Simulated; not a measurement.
# Electron–phonon coupling in Ir

Iridium (Ir, space group Fm3̄m, No. 225), with a = 3.870 Å. Computed with PBE: phonons by linear response on 4 × 4 × 4 wavevectors.

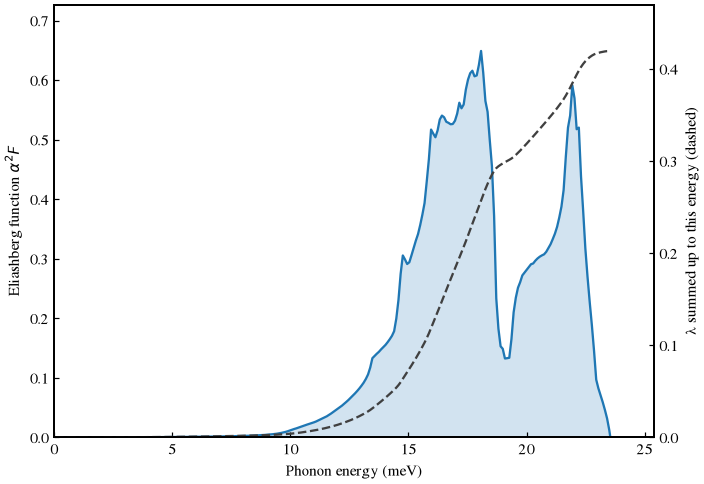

α²F counts the phonons at each energy, weighted by how strongly they scatter electrons at the Fermi level; λ is twice the integral of α²F(ω)/ω. The dashed line ends at λ = 0.42. Half of it comes from phonons under 17.4 meV. The logarithmic mean of the phonon energies, weighted by the coupling, is 17.3 meV.

Spin–orbit coupling is left out; with Ir in the crystal it can change these values noticeably.

The run (DFPT phonons and electron-phonon coupling, PBE, Ir, 1 atom, k-mesh 16×16×16, cutoff 816.3 eV, q-mesh 4×4×4) took 84 s on 16 threads of Arm Neoverse V1, shared host.
